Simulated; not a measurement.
# From HSE06 to G0W0: Te2Mo (layers cut from the bulk crystal), part 2 of 2

Aim: the quasiparticle gap of Te2Mo (layers cut from the bulk crystal), starting from HSE06.

HSE06, then G0W0 on it, plane waves, PAW. Known limits of the many-body steps: not at the basis limit; coarse mesh for a sheet; no spin-orbit coupling.

So far. Step 2 (HSE06 levels on the mesh and at the corners of the zone): The gap is indirect, with the least direct gap 0.58 eV higher.

In doubt: masses and optical values from hybrid runs of this build are listed as unsure, which bears on the screening that GW takes from such a start.

## Step 3: One-shot GW

G0W0 replaces the xc potential by the self-energy, built once from these orbitals. Only a window of levels is corrected, while the sums run over the empty bands that the input names.

This step: G0W0 on HSE06, plane waves, PAW.

Contents of input.yaml:

```yaml
crystal:
  lattice:
    - [3.4389077306, 0.0, 0.0]
    - [-1.7194538653, 2.978181456, 0.0]
    - [0.0, 0.0, 43.8]
  atoms:
    - { symbol: Te, position: [0.3333333333, 0.6666666667, 0.3824180727] }
    - { symbol: Mo, position: [0.6666666667, 0.3333333333, 0.4238418147] }
    - { symbol: Te, position: [0.3333333333, 0.6666666667, 0.4653490213] }
    - { symbol: Te, position: [0.6666666667, 0.3333333333, 0.5346509787] }
    - { symbol: Mo, position: [0.3333333333, 0.6666666667, 0.5761581853] }
    - { symbol: Te, position: [0.6666666667, 0.3333333333, 0.6175819273] }
  periodic: [true, true, false]
kpoints:
  mp_grid: { grid: [9, 9, 1] }
hamiltonian:
  xc: hse06
scf:
  occupations: { method: fixed }
gw:
  n_empty_bands: 473
  ecut_chi: 60
  qp_bands: [v2, c2]
  qp_kpoints: band_edges
  screening: { model: contour_deformation }
```

Launch:

```sh
> dft run input.yaml --threads 32 --pin off --max-ram 129024MiB --backend cuda --events-out ev --progress --plain --runs-dir out --devices 1 --max-vram 157GiB  # rebuilt from the run's record
```

Numbers of over 12 decimals in the logs are rounded to 6 here.

Output:

```text
GPUs: using 1 of 1 available (devices: 1).
[...]
Crystal: 6 atoms, lattice volume = 448.586 Å³
Basis set: ecut = 420 eV, 8715 PW (Γ)
Bands: 56, of which v1, the nominal top of the filled ones, is band 46 counted from 1 (45 counted from 0)
Symmetry: 12 space group operations
[...]
k-points: 12 of 81
[...]
SCF iter   1: F=—  HF=-37833.142725 eV  |F-HF|=—  |Δ(HF+E_count)|=         —  Δρ=2.93e-3  dr2=1.17e-1  ethr=1.77e-3  ⟨swp⟩=13.2  Hψ=3069  notcnv=0
[...]
SCF iter   2: F=—  HF=-37833.383820 eV  |F-HF|=—  |Δ(HF+E_count)|=   2.41e-1  Δρ=5.75e-3  dr2=3.14e0  ethr=1.27e-4  ⟨swp⟩=5.9  Hψ=2004  notcnv=0  defer=3
[...]
SCF iter   6: F=-37833.151331 eV  HF=-37833.151344 eV  |F-HF|=1.26e-5  |Δ(HF+E_count)|=   1.33e-4  Δρ=1.07e-4  dr2=4.81e-5  ethr=1.15e-6  ⟨swp⟩=4.2  Hψ=1577  notcnv=0  defer=11
SCF 1 stopped early in 6 iterations: F = -37833.151331 eV  dr2 = 4.81e-5
[...]
Frozen-core exchange: fock
SCF iter   1: F=—  HF=-37855.008042 eV  |F-HF|=—  |Δ(HF+E_count)|=         —  Δρ=5.84e-3  dr2=3.43e-1  ethr=5.23e-7  ⟨swp⟩=11.8  Hψ=3714  notcnv=0
[...]
SCF iter   2: F=—  HF=-37855.194734 eV  |F-HF|=—  |Δ(HF+E_count)|=   1.87e-1  Δρ=1.02e-2  dr2=1.89e0  ethr=5.23e-7  ⟨swp⟩=7.2  Hψ=3455  notcnv=0  recentre
[...]
hybrid outer 1: dexx = +1.659e-2 eV, tail = 2.17e-4 eV
[...]
SCF 3 converged in 4 iterations: F = -37854.967481 eV  dr2 = 5.38e-9
[...]
E_smearing   = -0.000000  (= −TS)
  E_closure    = -0.000000  (closes the sum)
  Σ components = -37854.967481   (vs F -37854.967481, Δ=-5.82e-11)
--- Band table (eV; the first three rows and the last of 12) ---
[... rows of the band table ...]
  the weakly bound empty levels are not read free of the cell's end (exact_exchange)
  guard bands above this table: 6 of the run's 56 bands. The solve was not asked for them (output.publish_guard_bands: true or output.eigenvalues: true publishes all)
--- G₀W₀: contour deformation, 7 samples at zero and on the imaginary axis and 2 off it, 81 q-points, 473 empty bands' worth ---
  eigenvalues of the whole cell's RPA ε∞ on this k-mesh (on a slab, of 1 + 4πα/V) = 1.2752, 5.5265, 5.5265; static W/v taken at q = 0 is 0.344075
  gw.qp_kpoints: band_edges: 10 of 12 stored k-points solved, in 1 pass; an edge of the gap read off the rows below is read off those points alone
    valence top: of the k-points left out ik 5 came nearest to being solved in a further pass, in band 46 (counted from 1, as in the quasiparticle table): it holds the edge there only if its correction is more favourable than any solved in that band by at least 0.523 eV; those differ by 0.156 eV
    conduction bottom: of the k-points left out ik 2 came nearest to being solved in a further pass, in band 47 (counted from 1, as in the quasiparticle table): it holds the edge there only if its correction is more favourable than any solved in that band by at least 0.588 eV; those differ by 0.181 eV
    ik  band        ε_KS         Σx   Σc(E_QP)       V_xc       Z   E_QP_lin       E_QP  E_QP is
     0    45     -6.0135   -19.8239     1.0522   -19.2548  0.7497    -5.5341    -5.5304  root
     0    46     -4.8313   -18.0594     0.5987   -17.7553  0.7636    -4.5378    -4.5367  root
     0    47     -1.2596   -12.5705    -3.5960   -16.5289  0.7507    -0.8936    -0.8973  root
     0    48     -1.2596   -12.5705    -3.5960   -16.5289  0.7507    -0.8936    -0.8973  root
     1    45     -5.9738   -17.9256     1.1135   -17.1173  0.7519    -5.6704    -5.6686  root
     1    46     -4.9891   -17.7946     0.7361   -17.3367  0.7677    -4.7121    -4.7110  root
     1    47     -1.8861   -12.8108    -3.5805   -16.7808  0.7561    -1.4921    -1.4967  root
     1    48     -1.8036   -12.3803    -3.5664   -16.3331  0.7514    -1.4128    -1.4171  root
     3    45     -5.8376   -17.9101     1.1984   -17.0287  0.7551    -5.5224    -5.5206  root
     3    46     -5.6796   -18.1700     1.0927   -17.4171  0.7551    -5.3417    -5.3397  root
     3    47     -3.2443   -13.6679    -3.5525   -17.6590  0.7470    -2.8016    -2.8057  root
     3    48     -2.8983   -13.4607    -3.6701   -17.5506  0.7435    -2.4741    -2.4785  root
     4    45     -5.5271   -16.8042     1.1082   -15.9085  0.7704    -5.3154    -5.3146  root
     4    46     -5.2455   -17.1184     0.9862   -16.3744  0.7716    -5.0042    -5.0033  root
     4    47     -3.0122   -15.7895    -3.6867   -20.0194  0.7306    -2.4617    -2.4690  root
     4    48     -2.9255   -15.5804    -3.7143   -19.8215  0.7310    -2.3916    -2.3988  root
     6    45     -5.8762   -18.7017     1.1125   -17.9883  0.7402    -5.4801    -5.4771  root
     6    46     -5.7271   -18.7680     1.0540   -18.1124  0.7448    -5.3315    -5.3287  root
     6    47     -3.5777   -13.1261    -3.1626   -16.7151  0.7588    -3.1480    -3.1513  root
     6    48     -3.0856   -13.0945    -3.3858   -16.9043  0.7529    -2.6577    -2.6616  root
     7    45     -5.6183   -17.6241     0.9366   -16.9915  0.7510    -5.3158    -5.3142  root
     7    46     -5.4451   -17.8227     0.8995   -17.2380  0.7543    -5.1319    -5.1303  root
     7    47     -3.4188   -13.9293    -3.3829   -17.7739  0.7488    -2.9529    -2.9571  root
     7    48     -2.9600   -14.1309    -3.5435   -18.1323  0.7421    -2.4971    -2.5021  root
     8    45     -5.5217   -16.8676     0.8522   -16.2548  0.7562    -5.2833    -5.2824  root
     8    46     -5.2688   -17.3732     0.7685   -16.8825  0.7578    -4.9922    -4.9910  root
     8    47     -3.0344   -15.4063    -3.7093   -19.6324  0.7324    -2.5110    -2.5175  root
     8    48     -2.9151   -15.4835    -3.7789   -19.7729  0.7297    -2.3975    -2.4045  root
     9    45     -5.6863   -18.2320     0.8963   -17.7023  0.7408    -5.3221    -5.3197  root
     9    46     -5.5168   -18.3679     0.8511   -17.8869  0.7445    -5.1490    -5.1467  root
     9    47     -3.6840   -13.4598    -3.1593   -17.0623  0.7566    -3.2374    -3.2409  root
     9    48     -3.0454   -13.2767    -3.4101   -17.1109  0.7503    -2.6173    -2.6214  root
    10    45     -5.4925   -17.5650     0.6739   -17.2037  0.7441    -5.1814    -5.1798  root
    10    46     -5.2651   -17.9821     0.5720   -17.7520  0.7453    -4.9249    -4.9232  root
    10    47     -3.2798   -14.4546    -3.4824   -18.4126  0.7438    -2.7995    -2.8042  root
    10    48     -3.0056   -15.0893    -3.7214   -19.2984  0.7335    -2.5120    -2.5179  root
    11    45     -5.2990   -17.6334     0.5033   -17.4483  0.7436    -4.9823    -4.9808  root
    11    46     -5.0520   -18.1232     0.3817   -18.0961  0.7437    -4.6990    -4.6973  root
    11    47     -3.3304   -15.1784    -3.5641   -19.2496  0.7376    -2.8179    -2.8233  root
    11    48     -3.3304   -15.1784    -3.5641   -19.2496  0.7376    -2.8179    -2.8233  root
```

Elapsed: 64 s, on 1 × NVIDIA GB200 with 32 threads of Arm Neoverse V2, shared host; peak memory 4.3 GiB; 3.7 min of CPU time.

Numbers from this step:

| Property | Result |
| --- | --- |
| bands summed | 519 |
| plane waves in the screening matrix | 463 |
| q-points in the mesh | 81 |
| G0W0 gap on the mesh | 1.296 eV |
| k of the valence top | 0, 0, 0 |
| k of the conduction bottom | 0.2222, 0.2222, 0 |
| starting gap on the mesh | 1.147 eV |
| Z at the valence top | 0.7636 |
| Z at the conduction bottom | 0.7566 |
| least direct G0W0 gap on the computed points | 1.874 eV |

The gap on the mesh goes from 1.15 eV to 1.30 eV, a correction of +0.15 eV. Between the two edge states, bare exchange in place of the xc potential would open the gap by 3.91 eV, and correlation takes back 3.76 eV.

Limits: finite bands, cutoff and mesh; coarse mesh for a sheet; no spin-orbit coupling. v1 is the top filled band, c1 the lowest empty one. The levels before and after the correction (eV, zero at the valence-band top of each column):

|  | conduction bottom | valence top |
| --- | --- | --- |
| HSE06 | 1.15 | 0.00 |
| G0W0 | 1.30 | 0.00 |

|  | level | occupation | energy (eV) |
| --- | --- | --- | --- |
| HSE06 | Γ v2 | 2 | -1.182 |
| HSE06 | Γ v1 | 2 | 0.000 |
| HSE06 | Γ c1-c2 | 0 | 3.572 |
| HSE06 | (0.222 0.222 0) v2 | 2 | -0.855 |
| HSE06 | (0.222 0.222 0) v1 | 2 | -0.685 |
| HSE06 | (0.222 0.222 0) c1 | 0 | 1.147 |
| HSE06 | (0.222 0.222 0) c2 | 0 | 1.786 |
| G0W0 | Γ v2 | 2 | -0.994 |
| G0W0 | Γ v1 | 2 | 0.000 |
| G0W0 | Γ c1-c2 | 0 | 3.639 |
| G0W0 | (0.222 0.222 0) v2 | 2 | -0.783 |
| G0W0 | (0.222 0.222 0) v1 | 2 | -0.610 |
| G0W0 | (0.222 0.222 0) c1 | 0 | 1.296 |
| G0W0 | (0.222 0.222 0) c2 | 0 | 1.915 |

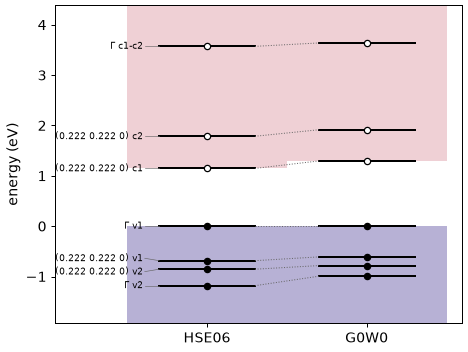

Levels before and after the correction. Shaded: valence and conduction bands. Filled marks are occupied levels, open marks empty ones.

How the two edges are built up, in eV (the quasiparticle level is the starting level plus Σx plus Σc less Vxc):

| run | edge | start | Σx | Σc | Vxc | Z | QP |
| --- | --- | --- | --- | --- | --- | --- | --- |
| G0W0 | valence top | -4.83 | -18.06 | 0.60 | -17.76 | 0.76 | -4.54 |
| G0W0 | conduction bottom | -3.68 | -13.46 | -3.16 | -17.06 | 0.76 | -3.24 |

For a hybrid start, Vxc holds its share of exact exchange.

## Step 4: Outcome

| Item | Value |
| --- | --- |
| HSE06 gap | 1.15 eV, indirect |
| G0W0 gap on the mesh | 1.30 eV, from k = Γ to k = (0.222, 0.222, 0.000) |
| GW settings | 9×9×1 mesh, 473 empty bands, screening to 60 eV |
| known limits | not at the basis limit; coarse mesh for a sheet; no spin-orbit coupling |

**Reading.** The correction moves the gap on the mesh from 1.15 eV to 1.30 eV (+0.15 eV): the valence edge shifts by +0.29 eV and the conduction edge by +0.44 eV on the run's own scale; in a sheet such absolute shifts are far from their band limit. Z is 0.76 and 0.76 at the edges, as usual for well-defined quasiparticles. The GW step took 64 s, about 9.2 times the 6.9 s of the HSE06 step. Bands and cutoff are finite, so the gap is not at the basis limit. The miss can reach some tenths of an eV and take either sign; the mesh is an error of its own. The mesh in the plane is coarse for a sheet; gap and any exciton binding can still move on denser ones. The many-body steps are scalar-relativistic: spin-orbit coupling is not in them.

[Paths, hosts, dates, memory and timing lines, banners, echoed tables and standing remarks are left out of the program output.]

[Logs are printed without paths, hosts, clocks, repeated set-up lines and the standing remarks that a program may print on its own settings, such as how far it seeks lower states.]

[Runs of the session that timed out or met a known fault of the program may be left out.]

[Cells called generated may have been cut or substituted from an entry of the Crystallography Open Database or the Materials Project.]

[Hosts, paths, dates, database ids (printed as entryN), source tags and the programs' standing remarks are cut or masked in the printed files.]
